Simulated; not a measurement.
# CoTe2 (Pnnm): Migdal–Eliashberg transition temperature

Wanted: λ, ω_log and Tc of CoTe2 (Pnnm). The cell shown first is a relaxed one, from steps not shown here.

Calculated with an electronic-structure code; DFT PBEsol, scalar-relativistic, plane waves, PAW; PAW set soft_1.

**1. The cell after earlier relaxation steps**

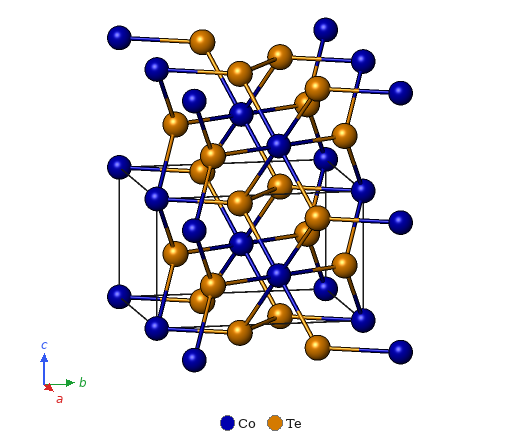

The cell as given, slightly off an axis (cobalt blue, tellurium orange). 2×1×2 cells are drawn. Some periodic images of atoms are drawn too.

**2. Electron–phonon run: q 2×1×2, k 4×4×6, scattering 8×8×8**

The run that gives the couplings also evaluates McMillan's and Allen and Dynes's formulas and, where asked, the Eliashberg equations, over a range of μ*.

File input.yaml:

```yaml
crystal:
  lattice:
    - [5.2587297379, 0.0, 0.0]
    - [0.0, 6.190410792, 0.0]
    - [0.0, 0.0, 3.8633938762]
  atoms:
    - { symbol: Co, position: [0.0, 0.0, 0.0] }
    - { symbol: Co, position: [0.5, 0.5, 0.5] }
    - { symbol: Te, position: [0.2294924555, 0.3604926845, 0.0] }
    - { symbol: Te, position: [0.2705075445, 0.8604926845, 0.5] }
    - { symbol: Te, position: [0.7705075445, 0.6395073155, 0.0] }
    - { symbol: Te, position: [0.7294924555, 0.1395073155, 0.5] }
kpoints:
  mp_grid: { grid: [4, 4, 6] }
hamiltonian:
  xc: pbesol
  pseudopotentials: { kind: paw, paw: { folder: soft_1 }, xc_functional: pbe }
scf:
  occupations: { method: methfessel_paxton, width: 0.2 }
output:
  eigenvalues: true
phonons:
  method: dfpt
  qmesh: [2, 1, 2]
  temperatures: { t_max: 1000, t_step: 50 }
  qpath:
    path:
      - [[0.0, 0.0, 0.0], [0.5, 0.0, 0.0], [0.5, 0.5, 0.0], [0.0, 0.5, 0.0], [0.0, 0.0, 0.0], [0.0, 0.0, 0.5], [0.5, 0.0, 0.5], [0.5, 0.5, 0.5], [0.0, 0.5, 0.5], [0.0, 0.0, 0.5]]
      - [[0.5, 0.0, 0.0], [0.5, 0.0, 0.5]]
      - [[0.0, 0.5, 0.0], [0.0, 0.5, 0.5]]
      - [[0.5, 0.5, 0.0], [0.5, 0.5, 0.5]]
    npoints: 10
  electrical_resistivity:
    mesh: [8, 8, 8]
    temperatures: [20.0, 50.0, 80.0, 100.0, 150.0, 200.0, 273.0, 300.0, 400.0, 500.0, 600.0, 800.0]
  superconductivity: { mesh: [8, 8, 8] }
```

Launch:

```
> dft run input.yaml --threads 8 --pin off --max-ram 20480MiB --backend cpu --events-out ev --progress --plain --runs-dir out
```

Numbers of over 12 decimals in the logs are rounded to 6 here.

Output:

```text
Engine: dft, aarch64-unknown-linux-gnu
Pseudopotentials: kind: paw
Pseudopotential: Co, paw, valence charge 17, recommended cutoff 420 eV (normal), soft_1/Co.paw
Pseudopotential: Te, paw, valence charge 16, recommended cutoff 420 eV (normal), soft_1/Te.paw
Functional definition: PBEsol
  exchange = pbesol_x
  correlation = pbesol_c
Crystal: 6 atoms, lattice volume = 125.768 Å³
Basis set: ecut = 420 eV, 2469 PW (Γ), exchange–correlation on 72×96×60 points (8 copies of the dense FFT grid, shifted against one another)
Bands: 59, of which v1, the nominal top of the filled ones, is band 49 counted from 1 (48 counted from 0)
Symmetry: 8 space group operations
k-points: 36 of 96
Non-local potential: Co, projectors of the file, l = 0: 3, l = 1: 2, l = 2: 3, l = 3: 1
Non-local potential: Te, projectors of the file, l = 0: 2, l = 1: 2, l = 2: 2, l = 3: 1
PAW form: soft (Blöchl's): semilocal exchange-correlation on the pseudo side does not see the compensation charge
PAW frozen core: Co, regenerated for the run's functional, and the local potential with it (the file was generated under x = pbe(κ = 0.804, μ = 0.219515), c = pbe(β = 0.066725))
PAW frozen core: Te, regenerated for the run's functional, and the local potential with it (the file was generated under x = pbe(κ = 0.804, μ = 0.219515), c = pbe(β = 0.066725))
PAW one-centre angular grid: Co, 590 points (default); XC on 64 Gauss nodes
PAW one-centre angular grid: Te, 590 points (default); XC on 64 Gauss nodes
Initial density: superposition of atomic densities (chi_scale 0.1, normalization cell, long waves kept (reshape's long-wave potential 0.00 eV rms))
Initial wavefunctions: pseudopotential atomic-orbital guess
Functional: x = pbesol(κ = 0.804, μ = 0.123457), c = pbesol(β = 0.046)
SCF iter   1: F=—  HF=-37805.182789 eV  |F-HF|=—  |Δ(HF+E_count)|=         —  Δρ=2.67e-1  dr2=9.22e1  ethr=3.10e-3  ⟨swp⟩=7.6  Hψ=8404  notcnv=0  defer=3
preconditioner: auto → Kerker (q_TF=auto, 2.617 Å⁻¹)  [metal: Δε(μ)=0.075 eV  Ē_g=9.079 eV  σ=0.200 eV  W_gap=0.31  n_scr=42 (ndim 8)  ℏωp=21.5 eV  f_vac=0.000  D(μ)=4.10/eV (n_scr^D=34)]
SCF iter   2: F=—  HF=-37796.055916 eV  |F-HF|=—  |Δ(HF+E_count)|=    9.13e0  S|Δr|=    0.00e0  Δρ=4.60e-2  dr2=4.62e0  ethr=3.10e-3  ⟨swp⟩=3.1  Hψ=4914  notcnv=0  defer=126
SCF iter   3: F=—  HF=-37794.296138 eV  |F-HF|=—  |Δ(HF+E_count)|=    1.76e0  S|Δr|=    0.00e0  Δρ=2.80e-2  dr2=2.59e0  ethr=3.10e-3  ⟨swp⟩=2.3  Hψ=4425  notcnv=0  defer=103
SCF iter   4: F=—  HF=-37793.803903 eV  |F-HF|=—  |Δ(HF+E_count)|=   4.92e-1  S|Δr|=    0.00e0  Δρ=1.95e-2  dr2=3.15e-1  ethr=2.64e-3  ⟨swp⟩=2.2  Hψ=2783  notcnv=0  defer=103
SCF iter   5: F=—  HF=-37793.823647 eV  |F-HF|=—  |Δ(HF+E_count)|=   1.97e-2  S|Δr|=    0.00e0  Δρ=1.60e-2  dr2=3.97e-1  ethr=3.21e-4  ⟨swp⟩=2.1  Hψ=2610  notcnv=0  defer=81
SCF iter   6: F=—  HF=-37793.796435 eV  |F-HF|=—  |Δ(HF+E_count)|=   2.72e-2  S|Δr|=    0.00e0  Δρ=8.23e-3  dr2=1.10e-1  ethr=3.21e-4  ⟨swp⟩=1.0  Hψ=2054  notcnv=0  defer=81
SCF iter   7: F=—  HF=-37793.784596 eV  |F-HF|=—  |Δ(HF+E_count)|=   1.18e-2  S|Δr|=    0.00e0  Δρ=6.32e-4  dr2=6.24e-4  ethr=1.12e-4  ⟨swp⟩=1.1  Hψ=2045  notcnv=0  defer=81
SCF iter   8: F=—  HF=-37793.784720 eV  |F-HF|=—  |Δ(HF+E_count)|=   1.23e-4  S|Δr|=    0.00e0  Δρ=2.07e-4  dr2=9.70e-5  ethr=6.37e-7  ⟨swp⟩=2.0  Hψ=2951  notcnv=0  defer=81
SCF iter   9: F=—  HF=-37793.784735 eV  |F-HF|=—  |Δ(HF+E_count)|=   1.50e-5  S|Δr|=    0.00e0  Δρ=4.69e-4  dr2=3.07e-4  ethr=9.90e-8  ⟨swp⟩=3.0  Hψ=4018  notcnv=0  defer=81  recentre
SCF iter  10: F=—  HF=-37793.784710 eV  |F-HF|=—  |Δ(HF+E_count)|=   2.48e-5  S|Δr|=    0.00e0  Δρ=3.27e-5  dr2=2.17e-6  ethr=9.90e-8  ⟨swp⟩=1.9  Hψ=2254  notcnv=0  defer=81
[...]
SCF 1 converged in 16 iterations: F = -37793.784710 eV  dr2 = 1.06e-12
  greatest PAW one-centre occupation: 1.001 electrons in one spin orbital (limit 2), on the Co atom at site 1 (counted from 0), in its partial waves of l = 1
phonons: the bands overlap, so this run is a metal and interpolates without the dipole-dipole term. If the crystal is really an insulator or semiconductor, its LO-TO splitting is missing
NSCF: frozen V_eff on 36 k-points
WARN: eigensolver did not converge (k=13): 1 band(s) unlocked after 20 sweeps at ethr=3.37e-12 eV (storage-precision floor; scheduled 1.00e-12 eV) (lowest unlocked band 58, counted from 0; max residual 8.86e-6 eV among the unlocked bands, 8.86e-6 eV over every band; other slots of this pass that fall short are told together in one closing line; warning suppressed until the next SCF loop or pass starts)
WARN: eigensolver did not converge in 5 slots of this pass, the one above among them; of largest residual over every band (k=32): 1 band(s) unlocked (lowest unlocked band 58, counted from 0; max residual 1.38e-4 eV among the unlocked bands, 1.38e-4 eV over every band); of lowest unlocked band (k=13): band 58
NSCF: frozen V_eff on 40 k-points
DFPT response loops at q = (0, 0, 0) (fractional): preconditioner auto → Kerker (q_TF=auto, 2.617 Å⁻¹) (partly filled bands, converged f_vac=0.004); β = 1.00, the filter's whole step (`scf.mixing.beta` (0.50) is not read by the response loops under this deck's `scf.mixing.preconditioner`; to damp them name `kerker` or `kerker_dos`, under which they read `scf.mixing.beta`, and type it under 1.00, their step now; both keys bind the ground state too); Broyden in place of MSR1
NSCF: frozen V_eff on 80 k-points
DFPT response loops at q = (0, 0, -0.5) (fractional): mixed as the last ones told, above
NSCF: frozen V_eff on 80 k-points
DFPT response loops at q = (-0.5, 0, 0) (fractional): mixed as the last ones told, above
NSCF: frozen V_eff on 80 k-points
DFPT response loops at q = (-0.5, 0, -0.5) (fractional): mixed as the last ones told, above
[...]
SCF iter   7: F=—  HF=-37793.784596 eV  |F-HF|=—  |Δ(HF+E_count)|=   1.18e-2  S|Δr|=    0.00e0  Δρ=6.32e-4  dr2=6.24e-4  ethr=1.12e-4  ⟨swp⟩=1.1  Hψ=2045  notcnv=0  defer=81
SCF iter   8: F=—  HF=-37793.784720 eV  |F-HF|=—  |Δ(HF+E_count)|=   1.23e-4  S|Δr|=    0.00e0  Δρ=2.07e-4  dr2=9.70e-5  ethr=6.37e-7  ⟨swp⟩=2.0  Hψ=2951  notcnv=0  defer=81
SCF iter   9: F=—  HF=-37793.784735 eV  |F-HF|=—  |Δ(HF+E_count)|=   1.50e-5  S|Δr|=    0.00e0  Δρ=4.69e-4  dr2=3.07e-4  ethr=9.90e-8  ⟨swp⟩=3.0  Hψ=4018  notcnv=0  defer=81  recentre
SCF iter  10: F=—  HF=-37793.784710 eV  |F-HF|=—  |Δ(HF+E_count)|=   2.48e-5  S|Δr|=    0.00e0  Δρ=3.27e-5  dr2=2.17e-6  ethr=9.90e-8  ⟨swp⟩=1.9  Hψ=2254  notcnv=0  defer=81
[...]
mean free path at 50 K (of a tensor a third of its trace): 105 nm by what each carries, 80.8 by the Fermi surface alone
  Hall coefficient in a weak field at 50 K (a third of the trace): -4.870e-11 m³/C (how far it moves between the two finest meshes is not known); by each state's relaxation time: -5.621e-11 m³/C; by a constant relaxation time: -7.661e-11 m³/C
  mean free path at 80 K (of a tensor a third of its trace): 32.5 nm by what each carries, 26.4 by the Fermi surface alone
  Hall coefficient in a weak field at 80 K (a third of the trace): -4.327e-11 m³/C (how far it moves between the two finest meshes is not known); by each state's relaxation time: -4.925e-11 m³/C; by a constant relaxation time: -7.499e-11 m³/C
  mean free path at 100 K (of a tensor a third of its trace): 20.9 nm by what each carries, 17.3 by the Fermi surface alone
  Hall coefficient in a weak field at 100 K (a third of the trace): -4.095e-11 m³/C (how far it moves between the two finest meshes is not known); by each state's relaxation time: -4.647e-11 m³/C; by a constant relaxation time: -7.384e-11 m³/C
  mean free path at 150 K (of a tensor a third of its trace): 10.9 nm by what each carries, 9.31 by the Fermi surface alone
  Hall coefficient in a weak field at 150 K (a third of the trace): -3.590e-11 m³/C (how far it moves between the two finest meshes is not known); by each state's relaxation time: -4.093e-11 m³/C; by a constant relaxation time: -7.059e-11 m³/C
  mean free path at 200 K (of a tensor a third of its trace): 7.51 nm by what each carries, 6.46 by the Fermi surface alone
  Hall coefficient in a weak field at 200 K (a third of the trace): -3.147e-11 m³/C (how far it moves between the two finest meshes is not known); by each state's relaxation time: -3.638e-11 m³/C; by a constant relaxation time: -6.685e-11 m³/C
  mean free path at 273 K (of a tensor a third of its trace): 5.30 nm by what each carries, 4.54 by the Fermi surface alone
  Hall coefficient in a weak field at 273 K (a third of the trace): -2.628e-11 m³/C (how far it moves between the two finest meshes is not known); by each state's relaxation time: -3.140e-11 m³/C; by a constant relaxation time: -6.083e-11 m³/C
  mean free path at 300 K (of a tensor a third of its trace): 4.80 nm by what each carries, 4.10 by the Fermi surface alone
  Hall coefficient in a weak field at 300 K (a third of the trace): -2.480e-11 m³/C (how far it moves between the two finest meshes is not known); by each state's relaxation time: -3.009e-11 m³/C; by a constant relaxation time: -5.853e-11 m³/C
  mean free path at 400 K (of a tensor a third of its trace): 3.62 nm by what each carries, 3.04 by the Fermi surface alone
  Hall coefficient in a weak field at 400 K (a third of the trace): -2.129e-11 m³/C (how far it moves between the two finest meshes is not known); by each state's relaxation time: -2.742e-11 m³/C; by a constant relaxation time: -5.010e-11 m³/C
  mean free path at 500 K (of a tensor a third of its trace): 2.95 nm by what each carries, 2.43 by the Fermi surface alone
  Hall coefficient in a weak field at 500 K (a third of the trace): -2.012e-11 m³/C (how far it moves between the two finest meshes is not known); by each state's relaxation time: -2.725e-11 m³/C; by a constant relaxation time: -4.214e-11 m³/C
  mean free path at 600 K (of a tensor a third of its trace): 2.50 nm by what each carries, 2.02 by the Fermi surface alone
  Hall coefficient in a weak field at 600 K (a third of the trace): -2.044e-11 m³/C (how far it moves between the two finest meshes is not known); by each state's relaxation time: -2.857e-11 m³/C; by a constant relaxation time: -3.492e-11 m³/C
  mean free path at 800 K (of a tensor a third of its trace): 1.94 nm by what each carries, 1.52 by the Fermi surface alone
  Hall coefficient in a weak field at 800 K (a third of the trace): -2.427e-11 m³/C (how far it moves between the two finest meshes is not known); by each state's relaxation time: -3.416e-11 m³/C; by a constant relaxation time: -2.303e-11 m³/C
  the resistivity times a path that all electrons share, by the Fermi surface of the deck's mesh alone (a third of the trace): 1.271e-15 Ω·m²
  not converged in the mesh (λ; λ_tr; the resistivity at 20 K by 25.94 %; the resistivity at 50 K by 18.46 %; the resistivity at 80 K by 16.00 %; the resistivity at 100 K by 15.38 %; the resistivity at 150 K by 14.87 %; the resistivity at 200 K by 14.57 %; the resistivity at 273 K by 13.90 %; the resistivity at 300 K by 14.10 %; the resistivity at 400 K by 14.95 %; the resistivity at 500 K by 15.72 %; the resistivity [...]
  vibrations of 4 cells: unjudged by the run; compare a larger repeat
  the changes of the potential over all sites missed a rigid shift's by 0.00 % (the site terms' by 0.02 %)
  between the force constants' wavevectors the phonons are obtained by Fourier interpolation alone: along a vector of fewer than three repeats the shortest translation of the supercell is 6.190 Å, and under 7.500 Å the phonon self-energy is left out by default: enlarge phonons.supercell (under dfpt, phonons.qmesh)
--- Superconductivity: potentials and phonons of a 2×1×2 supercell ---
           mesh         λ    ħω_log (meV)  μ* declared at (meV)
          8×8×8    0.4031          15.814               18.401
          4×4×4    0.4313          16.041               18.529
  λ by the species' shares of the modes' patterns: Co 0.1320, Te 0.2711
  with the Fermi level up to 28.8 meV (the hardest mode) off, states and modes as they are: density of states 2.7508 to 3.3045 /eV of one spin and cell, λ 0.3965 to 0.4376
  transition temperature on the deck's mesh (K), isotropic and anisotropic, restricted to the Fermi surface (FSR) and over the full bandwidth (FBW), and the last with the density of states resolved in a narrower window:
        μ*   McMillan   Allen–Dynes      iso. FSR      iso. FBW    aniso. FSR    aniso. FBW  narrow window
      0.08      1.241         1.262         1.149         1.163         1.313         1.319          1.317
      0.10      0.805         0.818         0.722         0.730         0.861         0.863          0.863
      0.12      0.479         0.486         0.419         0.421         0.530         0.529          0.530
      0.13      0.355         0.360         0.307         0.308         0.404         0.403          0.404
      0.14      0.255         0.258         0.218         0.219         0.301         0.299          0.301
      0.16      0.116         0.117    none_found    none_found         0.155         0.153          0.155
      0.20      0.011         0.011    none_found    none_found    none_found    none_found     none_found
  none_found: no transition down to 0.1 K
  isotope coefficients −∂ln Tc/∂ln M under μ* = 0.13, the force constants as they are, of the isotropic transitions restricted to the Fermi surface and over the full bandwidth: Co 0.016 and 0.019, Te 0.209 and 0.214
  gaps at the Fermi level over the full bandwidth under μ* = 0.1, 0.216 K: 0.060 to 0.227 meV
  gaps at the Fermi level over the full bandwidth under μ* = 0.13, 0.101 K: 0.022 to 0.111 meV
  gaps at the Fermi level over the full bandwidth under μ* = 0.16, 0.038 K: 0.006 to 0.045 meV
  not converged in the mesh (λ, the transition temperature): between neighbouring meshes, the two finest first, λ moves by 6.99 % and the anisotropic transition temperature over the full bandwidth at μ* = 0.13 by 89.63 %; converged means that the two finest part by at most 2.00 % and 5.00 %
  vibrations of 4 cells: unjudged by the run; compare a larger repeat
  the changes of the potential over all sites missed a rigid shift's by 0.00 % (the site terms' by 0.02 %)
  between the force constants' wavevectors the phonons are obtained by Fourier interpolation alone: along a vector of fewer than three repeats the shortest translation of the supercell is 6.190 Å, and under 7.500 Å the phonon self-energy is left out by default: enlarge phonons.supercell (under dfpt, phonons.qmesh)
[key lines of the parts left out:]
SCF converged after 16 iterations
Free energy (F): -37793.784710 eV
Fermi energy:    13.978041 eV
```

Wall time 4.4 min (8 threads of Arm Neoverse V2, shared host); peak memory 1.8 GiB; 33 min of CPU time.

The column dr2 measures how far the density is from self-consistency, as an energy; F and HF (Harris–Foulkes) agree once it is small.

Numbers from this step:

```yaml
volume_per_atom: 20.96 Å³/atom
metallic_on_mesh: yes
gap_on_the_k_mesh: 0 eV
zero_point_energy: 0.1638 eV/cell
share_of_imaginary_modes_in_the_plain_interpolation_between_solved_wavevectors: 0
highest_frequency_solved_or_plainly_interpolated: 232.2 cm⁻¹
debye_temperature_second_moment: 289 K
resistivity_at_300_k: 31.17 μΩ cm, mean of the axes
coupling_constant_lambda: 0.4031
density_of_states_at_the_fermi_level: 2.882 states/eV a spin and cell
log_mean_phonon_energy_omega_log: 15.81 meV
transport_coupling_constant_lambda_tr: 0.4122, 0.416, 0.4185 (xx, yy, zz)
drude_plasma_energy: 4.152, 3.864, 3.695 eV (xx, yy, zz)
resistivity_times_mean_free_path: 11.66, 13.24, 13.22 × 10⁻¹⁶ Ω m² (xx, yy, zz)
second_moment_phonon_energy_omega: 18.40 meV
```

An empty cell: under 1 mK by a formula, or no transition down to the floor of the Eliashberg search. Transition temperatures:

```
  μ*  McMillan Tc (K)  Allen–Dynes Tc (K)  isotropic Fermi-surface Tc (K)  isotropic full bandwidth Tc (K)  anisotropic Fermi-surface Tc (K)  anisotropic full bandwidth Tc (K)  anisotropic narrow window Tc (K)
0.08             1.24                1.26                            1.15                             1.16                              1.31                               1.32                              1.32
 0.1            0.805               0.818                           0.722                             0.73                             0.861                              0.863                             0.863
0.12            0.479               0.486                           0.419                            0.421                              0.53                              0.529                              0.53
0.13            0.355                0.36                           0.307                            0.308                             0.404                              0.403                             0.404
0.14            0.255               0.258                           0.218                            0.219                             0.301                              0.299                             0.301
0.16            0.116               0.117                               -                                -                             0.155                              0.153                             0.155
 0.2           0.0111              0.0112                               -                                -                                 -                                  -                                 -
```

(Part 1 of 2 ends here.)

[Logs are printed without paths, hosts, clocks, repeated set-up lines and the standing remarks that a program may print on its own settings, such as how far it seeks lower states.]

[Hosts, paths, dates, database ids (printed as entryN), source tags and the programs' standing remarks are cut or masked in the printed files.]
